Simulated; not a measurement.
# How fast a defect catches an electron: V_C(2) in CaC₂

A C vacancy (V_C(2)) in CaC₂ (C2/m), in a supercell of 48 atoms. It takes up an electron and goes from charge +1 to 0, without light: the energy goes into the lattice (LDA curves).

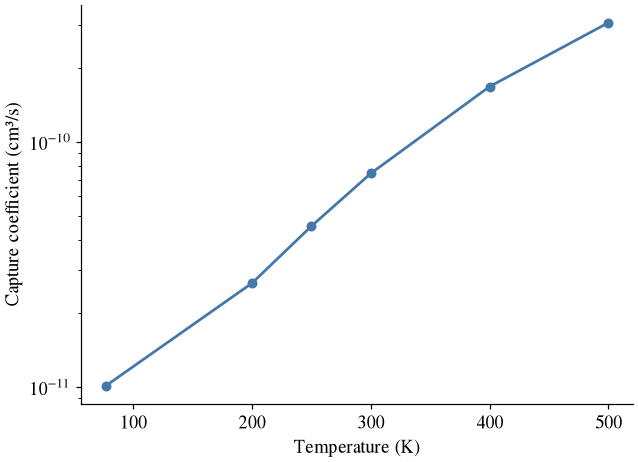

At 300 K the coefficient is 7.4 × 10⁻¹¹ cm³/s. With 1 × 10¹⁶ such defects per cm³ a free electron would last about 1.3 × 10⁻⁶ s if nothing else caught it; capture with light isn't counted. From 77 to 500 K it changes by a factor of 30, upwards, as is usual for capture by vibrations. The rate allows for one effective coordinate of the defect and for a long-range polar vibration of the host, which can carry much of it. In LDA each capture sets 1.36 eV free, which goes into vibrations; as the gap is too small there, the true figure may well be larger. Such rates depend exponentially on the curves, so errors of a power of ten or more are common, and a semilocal functional misplaces the level. Whether CaC₂ takes this structure at room conditions isn't tested here.

Values given without a source come from calculations.

Wall times in the study that this comes from, which may hold more runs than are used here, all on 4 threads of Intel Xeon Platinum 8488C (Sapphire Rapids), shared host:

| run | level | formula | atoms | charge | k-mesh | cutoff | runs | wall time |
| --- | --- | --- | --- | --- | --- | --- | --- | --- |
| relaxation of atoms | LDA, spin-polarised | Ca16C31 | 47 | 0 to +1 | 1×1×1 | 420 eV | 2 | 21 to 68 s each |
| relaxation of atoms | LDA | Ca16C31 | 47 | 0 | 1×1×1 | 420 eV | 1 | 18 s |
| relaxation of atoms | LDA | CaC2 | 48 | 0 | 1×1×1 | 420 eV | 1 | 7 s |
| SCF and fields at the nuclei | LDA, spin-polarised | Ca16C31 | 47 | 0 to +1 | 1×1×1 | 420 eV | 2 | 11 to 13 s each |
| SCF | LDA | Ca16C31 | 47 | 0 | 1×1×1 | 420 eV | 2 | 3.8 to 4.5 s each |
| SCF | LDA | CaC2 | 48 | 0 | 1×1×1 | 420 eV | 1 | 3.5 s |
| SCF and bands | LDA | CaC2 | 6 | 0 | 9×9×4 | 420 eV | 2 | 4.8 to 4.9 s each |
| SCF, from a saved state | LDA, spin-polarised | Ca16C31 | 47 | 0 to +1 | 1×1×1 | 420 eV to 820 eV | 14 | 2.6 to 22 s each |
| SCF | LDA, spin-polarised | Ca16C31 | 47 | 0 | 1×1×1 | 820 eV | 1 | 25 s |
| SCF and states at listed k-points, from a saved state | LDA | CaC2 | 6 | 0 | 9×9×4 | 420 eV | 1 | 1.1 s |
| DFPT phonons | LDA | CaC2 | 6 | 0 | 7×7×4 | 420 eV | 1 | 60 s |
| capture-carriers (post-processing) | LDA | Ca16C31 | 47 | 0 | – | – | 1 | 0.41 s |

Each time is that of one step. Some steps read the files of earlier runs, which need not all be listed here.
